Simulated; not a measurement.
# Single-point calculation, with input and output: Eu$_{2}$PI

The run: single-point calculation of Eu$_{2}$PI (R-3m, 4 atoms in the cell). Method and program: DFT, PBEsol, plane waves, PAW, Ueff = 6 eV on Eu f, spin-polarised.

The structure derives from an entry of the Crystallography Open Database.

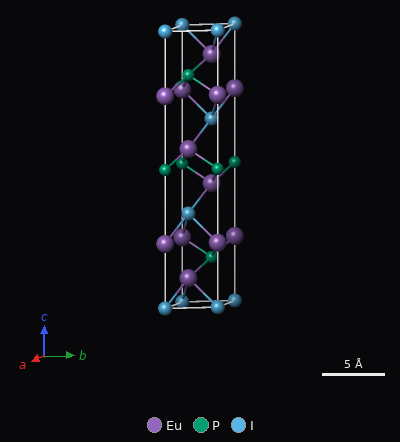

**Figure 1.** The structure as given in the input (ball-and-stick view of the cell 3 times as large as that of the calculation, set on its symmetry axes, seen slightly off an axis). An atom can appear more than once, as a periodic image.

Input:
```yaml
crystal:
  lattice:
    - [2.1862936232, 1.2622572119, 7.595711784]
    - [-2.1862936232, 1.2622572119, 7.595711784]
    - [0.0, -2.5245144238, 7.595711784]
  atoms:
    - { symbol: Eu, position: [0.2331511556, 0.2331511556, 0.2331511556], spin: 7.54 }
    - { symbol: Eu, position: [0.7668488444, 0.7668488444, 0.7668488444], spin: 7.54 }
    - { symbol: P, position: [0.5, 0.5, 0.5], spin: -0.11 }
    - { symbol: I, position: [0.0, 0.0, 0.0] }
basis:
  xc_grid: 3
kpoints:
  mp_grid: { grid: [9, 9, 9] }
hamiltonian:
  xc: pbesol
  hubbard: { sites: [{ species: Eu, l: f, u_eff: 6.0 }] }
scf:
  occupations: { method: gaussian, width: 0.02 }
  lower_state_search: "off"
output:
  forces: true
  eigenvalues: true
  stress: true
magnetization:
  spin_polarized: true
```

Run on 8 threads of Arm Neoverse V1, 24 GiB of memory available, shared host.

Launch command:
```bash
dft run input.yaml --threads 8 --pin off --max-ram 14336MiB --backend cpu --events-out ev --progress --plain --runs-dir out
```

Output:
```
basis.fft_grid_basis auto: the FFT boxes are laid along the combinations [[1, 0, -1], [0, 1, -1], [0, 0, 1]] of the cell's own vectors, 4.373, 4.373 and 8.004 Å long. The dense box has 30×30×54 points. Along the cell's own vectors, as sized, it would have 54×54×54, 3.24 times as many. Of the 12 symmetry operations that the crystal satisfies within crystal.symmetry.tolerance (time reversal apart; of a slab, those that keep its plane) the dense box along the cell's own vectors carries 12, and the one as laid loses 8 of those. basis.fft_grid_basis: typed keeps the cell's own vectors: state it where this run's energies or levels are differenced outside the engine with another run's, or held beside a run that keeps those vectors.
Eu: projections on atomic orbitals take those of the free atom [Kr 4d10] 4f7 5s2 5p6 5d0 6s2, of charge +0.00 (hamiltonian.pseudopotentials.projection_atoms); the dataset's partial waves leave at most 1.0e-3 of an orbital's norm unspanned inside its sphere
P: projections on atomic orbitals take those of the free atom [Ne] 3s2 3p3, of charge +0.00 (hamiltonian.pseudopotentials.projection_atoms); the dataset's partial waves leave at most 1.0e-7 of an orbital's norm unspanned inside its sphere
I: projections on atomic orbitals take those of the free atom [Kr] 4d10 5s2 5p5, of charge +0.00 (hamiltonian.pseudopotentials.projection_atoms); the dataset's partial waves leave at most 9.4e-6 of an orbital's norm unspanned inside its sphere
Engine: dft, aarch64-unknown-linux-gnu
Pseudopotentials: kind: paw
Pseudopotential: Eu, paw, valence charge 17, recommended cutoff 420 eV (normal), Eu.paw
Pseudopotential: P, paw, valence charge 5, recommended cutoff 420 eV (normal), P.paw
Pseudopotential: I, paw, valence charge 17, recommended cutoff 420 eV (normal), I.paw
Functional definition: PBEsol
  exchange = pbesol_x
  correlation = pbesol_c
Crystal: 4 atoms, lattice volume = 125.770 Å³
Basis set: ecut = 420 eV, 2497 PW (Γ), FFT grids on a1−a3, a2−a3, a3, exchange–correlation on 90×90×162 points (27 copies of the dense FFT grid, shifted against one another)
Bands: 43, of which v1, the nominal top of the filled ones, is band 28 counted from 1 (27 counted from 0)
Symmetry: 12 space group operations
Space group: R-3m (ITA 166), of the structure as read, at distance tolerance 5.0e-5 Å
Magnetic group: BNS 166.97 (UNI 1327), of the structure as read, at distance tolerance 5.0e-5 Å
k-points: 85 of 729
Non-local potential: Eu, projectors of the file, l = 0: 3, l = 1: 2, l = 2: 2, l = 3: 3
Non-local potential: P, projectors of the file, l = 0: 2, l = 1: 2, l = 2: 2
Non-local potential: I, projectors of the file, l = 0: 2, l = 1: 2, l = 2: 2, l = 3: 2
PAW form: soft (Blöchl's): semilocal exchange-correlation on the pseudo side does not see the compensation charge
PAW frozen core: Eu, regenerated for the run's functional, and the local potential with it (the file was generated under x = pbe(κ = 0.804, μ = 0.2195149727645171), c = pbe(β = 0.06672455060314922))
PAW frozen core: P, regenerated for the run's functional, and the local potential with it (the file was generated under x = pbe(κ = 0.804, μ = 0.2195149727645171), c = pbe(β = 0.06672455060314922))
PAW frozen core: I, regenerated for the run's functional, and the local potential with it (the file was generated under x = pbe(κ = 0.804, μ = 0.2195149727645171), c = pbe(β = 0.06672455060314922))
PAW one-centre angular grid: Eu, 590 points (default); XC on 64 Gauss nodes
PAW one-centre angular grid: P, 110 points (default); XC on 64 Gauss nodes
PAW one-centre angular grid: I, 590 points (default); XC on 64 Gauss nodes
Initial density: superposition of atomic densities (chi_scale 0.1, normalization cell)
Starting moments: Σ|m| = 15.19 μB on 3 of 4 sites
Initial wavefunctions: pseudopotential atomic-orbital guess
Functional: x = pbesol(κ = 0.804, μ = 0.12345679012345678), c = pbesol(β = 0.046)
SCF iter   1: F=—  HF=-25504.102996 eV  |F-HF|=—  |Δ(HF+E_count)|=         —  Δρ=2.47e-1 (↑2.47e-1 ↓1.84e-1)  dr2=9.15e0  dr2_m=5.33e1  M=14.000 μB ∫|m|=14.680 μB  β_m=0.30  ethr=3.10e-3  ⟨swp⟩=7.1  Hψ=32096  notcnv=0
preconditioner: auto → Resta (q_TF=auto, 2.384 Å⁻¹)  ε∞=3.8  [insulator: Δε(μ)=0.478 eV  Ē_g=12.814 eV  σ=0.020 eV  W_gap=1.00  n_scr=28 (ndim 8)  ℏωp=21.5 eV  f_vac=0.000  D(μ)=0.00/eV (n_scr^D=0)  ε∞_Penn≈3.8]
spin=Collinear: Resta preconditioning applied to the charge; magnetization (m = ρ↑ − ρ↓) channel mixes plain (no charge-response kernel on spin).
SCF iter   2: F=—  HF=-25504.982225 eV  |F-HF|=—  |Δ(HF+E_count)|=   8.79e-1  Δρ=1.63e-1 (↑1.63e-1 ↓1.31e-1)  dr2=3.30e0  dr2_m=2.48e1  M=14.000 μB ∫|m|=14.554 μB  β_m=0.30  ethr=3.10e-3  ⟨swp⟩=4.3  Hψ=17682  notcnv=0  defer=716
SCF iter   3: F=—  HF=-25505.449459 eV  |F-HF|=—  |Δ(HF+E_count)|=   4.67e-1  Δρ=9.85e-2 (↑9.43e-2 ↓9.85e-2)  dr2=2.59e-1  dr2_m=1.07e1  M=14.000 μB ∫|m|=14.465 μB  β_m=1.00  ethr=3.10e-3  ⟨swp⟩=6.4  Hψ=22448  notcnv=0  defer=697
SCF iter   4: F=—  HF=-25502.712984 eV  |F-HF|=—  |Δ(HF+E_count)|=    2.74e0  Δρ=1.85e-2 (↑1.85e-2 ↓7.43e-3)  dr2=2.05e-1  dr2_m=1.84e-1  M=14.000 μB ∫|m|=14.373 μB  β_m=0.30  ethr=4.63e-4  ⟨swp⟩=5.8  Hψ=18822  notcnv=0  defer=715
SCF iter   5: F=—  HF=-25504.650913 eV  |F-HF|=—  |Δ(HF+E_count)|=    1.94e0  Δρ=5.16e-3 (↑3.86e-3 ↓5.16e-3)  dr2=2.72e-2  dr2_m=1.93e-2  M=14.000 μB ∫|m|=14.334 μB  β_m=0.30  ethr=3.67e-4  ⟨swp⟩=6.5  Hψ=20655  notcnv=0  defer=757
Mixer restart at iter 5: flushing history
spin-set hold released at iteration 5 (site moments contracting): the magnetisation degrees of freedom join the quasi-Newton model from the next iteration; the mixer history was flushed
SCF iter   6: F=—  HF=-25505.616425 eV  |F-HF|=—  |Δ(HF+E_count)|=   9.66e-1  Δρ=2.66e-3 (↑2.09e-3 ↓2.66e-3)  dr2=1.14e-2  dr2_m=4.57e-3  M=14.000 μB ∫|m|=14.318 μB  β_m=0.63  ethr=4.87e-5  ⟨swp⟩=4.8  Hψ=16255  notcnv=0  defer=752
SCF iter   7: F=—  HF=-25506.505089 eV  |F-HF|=—  |Δ(HF+E_count)|=   8.89e-1  Δρ=1.92e-3 (↑1.92e-3 ↓7.95e-4)  dr2=1.77e-3  dr2_m=2.01e-3  M=14.000 μB ∫|m|=14.280 μB  β_m=0.74  ethr=2.04e-5  ⟨swp⟩=6.5  Hψ=17528  notcnv=0  defer=786
SCF iter   8: F=—  HF=-25506.506534 eV  |F-HF|=—  |Δ(HF+E_count)|=   1.44e-3  Δρ=4.73e-4 (↑4.73e-4 ↓3.63e-4)  dr2=7.66e-4  dr2_m=3.31e-5  M=14.000 μB ∫|m|=14.279 μB  β_m=0.66  ethr=3.16e-6  ⟨swp⟩=3.8  Hψ=13863  notcnv=0  defer=746
SCF iter   9: F=—  HF=-25506.506305 eV  |F-HF|=—  |Δ(HF+E_count)|=   2.29e-4  Δρ=3.74e-4 (↑3.74e-4 ↓1.44e-4)  dr2=1.21e-4  dr2_m=6.62e-5  M=14.000 μB ∫|m|=14.276 μB  β_m=0.68  ethr=1.37e-6  ⟨swp⟩=3.5  Hψ=13854  notcnv=0  defer=745
SCF iter  10: F=—  HF=-25506.506309 eV  |F-HF|=—  |Δ(HF+E_count)|=   3.98e-6  Δρ=6.14e-5 (↑6.14e-5 ↓4.51e-5)  dr2=1.37e-5  dr2_m=1.50e-6  M=14.000 μB ∫|m|=14.275 μB  β_m=0.84  ethr=2.16e-7  ⟨swp⟩=2.4  Hψ=11050  notcnv=0  defer=735
SCF iter  11: F=—  HF=-25506.506315 eV  |F-HF|=—  |Δ(HF+E_count)|=   6.37e-6  Δρ=1.22e-5 (↑1.22e-5 ↓7.09e-6)  dr2=8.72e-7  dr2_m=2.22e-8  M=14.000 μB ∫|m|=14.275 μB  β_m=0.78  ethr=2.44e-8  ⟨swp⟩=2.0  Hψ=9677  notcnv=0  defer=735
SCF iter  12: F=-25506.506315 eV  HF=-25506.506315 eV  |F-HF|=1.83e-8  |Δ(HF+E_count)|=   6.83e-8  Δρ=2.96e-6 (↑1.89e-6 ↓2.96e-6)  dr2=2.17e-8  dr2_m=1.62e-9  M=14.000 μB ∫|m|=14.275 μB  ethr=1.79e-10  ⟨swp⟩=19.7  Hψ=56551  notcnv=0
SCF 1 converged in 12 iterations: F = -25506.506315 eV  dr2 = 2.17e-8
  greatest PAW one-centre occupation: 1.000 electrons in one spin orbital (limit 2), on the Eu atom at site 1 (counted from 0), in its partial waves of l = 0
```

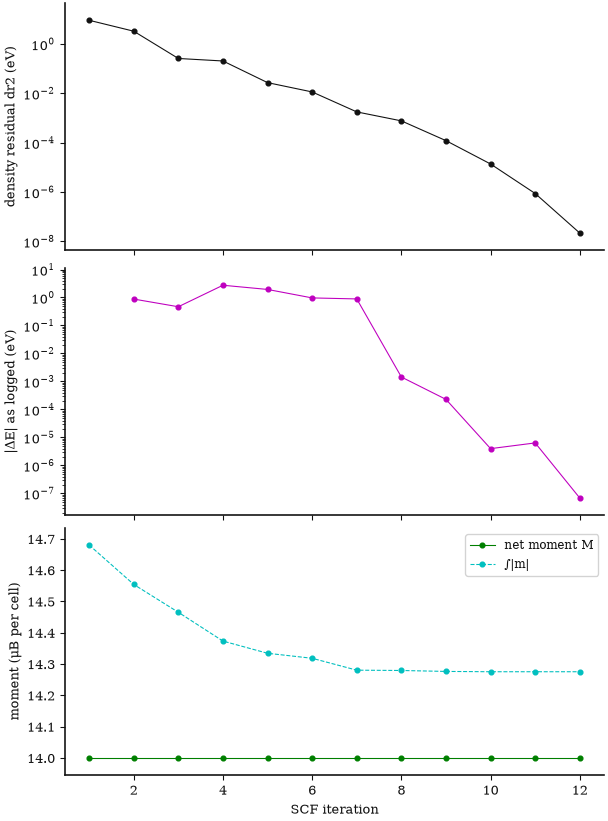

**Figure 2.** Convergence of the self-consistent field: density residual dr2, size of the energy change and magnetic moment against the SCF iteration. The residual falls at every step. The net moment stays at 14.0 μB per cell.

```
SCF converged after 12 iterations
Magnetization: 14.0000 μB (35.0000 up, 21.0000 down)
Absolute magnetization: 14.2753 μB (∫|ρ↑−ρ↓|, with the PAW one-centre terms)
Spin contamination: 0.0207 ħ² per cell (⟨S²⟩ above its minimum at these occupations)
Per-site moments (μB) at R_I (Å): [(6.853835512922325, 1.2144865148564188), (6.853835512922323, 1.2144865148564188), (-0.10414299624729961, 1.2144865148564188), (-0.02527990311385768, 1.4039942114871127)]
Free energy (F): -25506.506315 eV
Harris-Foulkes:  -25506.506315 eV  (|F-HF|=1.83e-8)
Internal energy: -25506.506315 eV  (E = F + TS)
E sigma→0 (E₀):  -25506.506315 eV
Fermi energy:    9.192437 eV
--- Per-component energies (eV) ---
  E_band       = -411.084200
  E_kinetic    = 962.028630
  E_local      = -6112.318504  (includes V_loc(G=0)·N_el)
  E_nonlocal   = 911.348533
  E_hartree    = 2673.433074
  E_xc         = -539.201122
  E_vxc        = -592.864858  (∫ρ·V_xc dr)
  E_hubbard    = 0.237625  (on-site DFT+U / exact-exchange correction)
  E_vhub       = -41.419573  (the Hubbard potential's part of the band-sum identity)
  E_paw        = -17873.865639  (= ΣΔE_a)
  E_vpaw       = -884.728193  (= ΣTr[D̂ρ^β])
  E_aug_tail   = 0.000020  (compensation charges beyond the density's cutoff)
  E_ewald      = -5529.800832
  E_core_change = 1.631900  (= ΣΔE_core)
  E_smearing   = -0.000000  (= −TS)
  E_closure    = 0.000000  (closes the sum)
  Σ components = -25506.506315   (vs F -25506.506315, Δ=0.00e0)
--- Forces (eV/Å), atoms counted from 1 ---
  atom   1  Eu     0.00000000    -0.00000000    -0.00071852
  atom   2  Eu     0.00000000     0.00000000     0.00071852
  atom   3  P     -0.00000000     0.00000000     0.00000000
  atom   4  I      0.00000000     0.00000000     0.00000000
  max |Σ_I F_I| component: 1.05e-30 eV/Å
--- Stress (GPa, compression-positive) ---
       -0.006627       0.000000       0.000000
        0.000000      -0.006627      -0.000000
        0.000000      -0.000000      -0.008117
  P = ⅓ Tr σ = -0.0071 GPa (-0.071 kbar)
--- Band table (eV; the first three rows and the last of 170) ---
  k-point 0 ↑: bands = ["-36.8329", "-36.8329", "-36.8316", "-36.8213", "-36.8213", "-30.8204", "-30.8046", "-9.9317", "-9.6614", "-9.6590", "-9.6590", "-9.6212", "-9.6212", "-4.7295", "0.5202", "4.3820", "5.9945", "5.9945", "7.0607", "7.2416", "7.2416", "7.5037", "7.5215", "7.5379", "7.5379", "7.6127", "7.6268", "7.6268", "7.6593", "7.6593", "7.6809", "7.6895", "8.4720", "8.9085", "8.9085", "10.8260", "11.1874", "11.1874", "11.1997", "12.0131", "12.0131", "12.8760", "13.2624"]
  k-point 1 ↑: bands = ["-36.8329", "-36.8329", "-36.8315", "-36.8213", "-36.8212", "-30.8193", "-30.8044", "-9.9198", "-9.6936", "-9.6657", "-9.6499", "-9.6393", "-9.6226", "-4.6990", "0.5570", "4.4694", "5.7530", "5.9486", "7.0727", "7.1962", "7.2520", "7.5103", "7.5385", "7.5485", "7.5496", "7.6076", "7.6258", "7.6341", "7.6537", "7.6562", "7.6697", "7.6978", "8.3800", "8.5655", "8.8277", "10.9650", "11.2767", "11.4525", "11.4719", "12.1066", "12.1629", "12.8287", "13.4065"]
  k-point 2 ↑: bands = ["-36.8330", "-36.8329", "-36.8315", "-36.8212", "-36.8211", "-30.8165", "-30.8043", "-9.8907", "-9.7463", "-9.6893", "-9.6817", "-9.6493", "-9.6273", "-4.6238", "0.6591", "4.6641", "5.1745", "5.8356", "7.0527", "7.1887", "7.2800", "7.5295", "7.5620", "7.5644", "7.5788", "7.5945", "7.6116", "7.6395", "7.6439", "7.6475", "7.6548", "7.7194", "8.0730", "8.3306", "8.6898", "10.6115", "11.6007", "11.7831", "12.1634", "12.3457", "12.4104", "13.1398", "13.7961"]
  k-point 84 ↓: bands = ["-36.8393", "-36.8393", "-36.8384", "-36.8272", "-36.8271", "-27.7150", "-27.6953", "-7.6449", "-7.4918", "-7.3498", "-7.3477", "-7.3122", "-7.2925", "-4.5862", "0.5823", "4.9759", "5.8336", "6.0990", "7.2417", "8.2467", "8.3268", "11.2936", "12.1010", "12.3324", "12.3335", "13.0584", "13.3576", "13.3992", "13.7201", "13.7278", "14.6223", "15.2515", "15.2559", "16.5965", "17.1337", "17.4753", "17.7780", "17.8691", "18.2008", "18.2576", "18.2637", "18.2730", "18.3245"]
Occupation matrices written to [file]
```

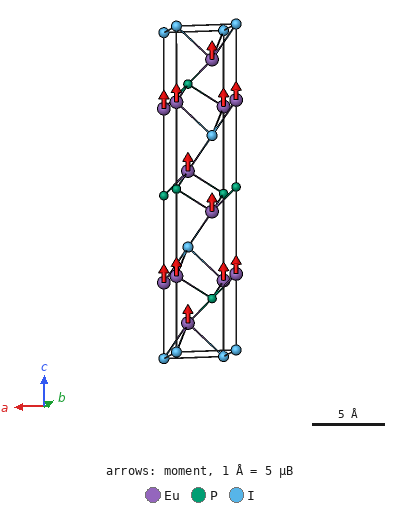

**Figure 3.** Magnetic moments of the sites as red arrows (ball-and-stick view of the cell 3 times as large as that of the calculation, set on its symmetry axes, seen at an oblique angle); small moments hardly show. The run is collinear, so the axis drawn is arbitrary. Site moments: Eu1, Eu2 (6.85 μB); P3 (−0.10 μB). They are counted near the atoms and needn't add up to the moment of the cell. Atoms are counted from 1 in the order of the input.

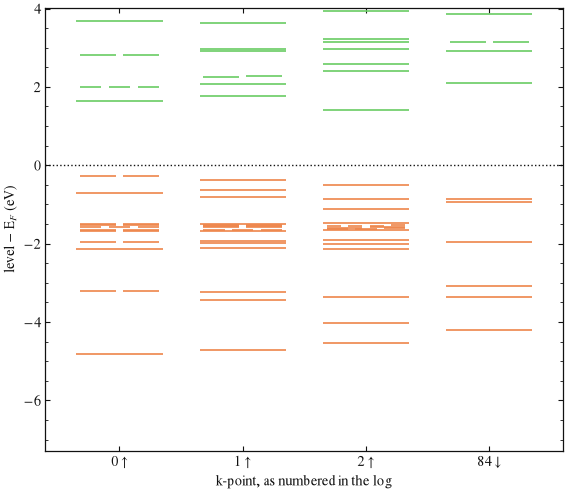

**Figure 4.** Kohn–Sham levels near the Fermi level (dotted) at the few k-points that the log prints; levels within 0.02 eV of each other stand side by side. Among these points the highest filled and lowest empty levels are 1.70 eV apart; the gap on the full mesh, 0.57 eV, has an edge at a point that isn't printed.

Results in brief:

```tsv
quantity	value
outcome	converged
space group (tolerance 0.01 Å)	R-3m (166)
electrons treated	56
free energy	−25506.5063 eV
Fermi energy	9.192 eV
gap on the k-point mesh	0.57 eV
net moment of the cell	14.00 μB
integrated absolute moment	14.28 μB
pressure	−0.01 GPa
largest force (length of the vector)	0.001 eV/Å
wall time	18 s (CPU time 2.1 min)
peak memory	1.3 GiB
```

Settings chosen away from the usual ones: basis.xc_grid set to 3; basis.ecutwfc removed. DFT+U on an f shell has many self-consistent states, and spin–orbit coupling is left out here.
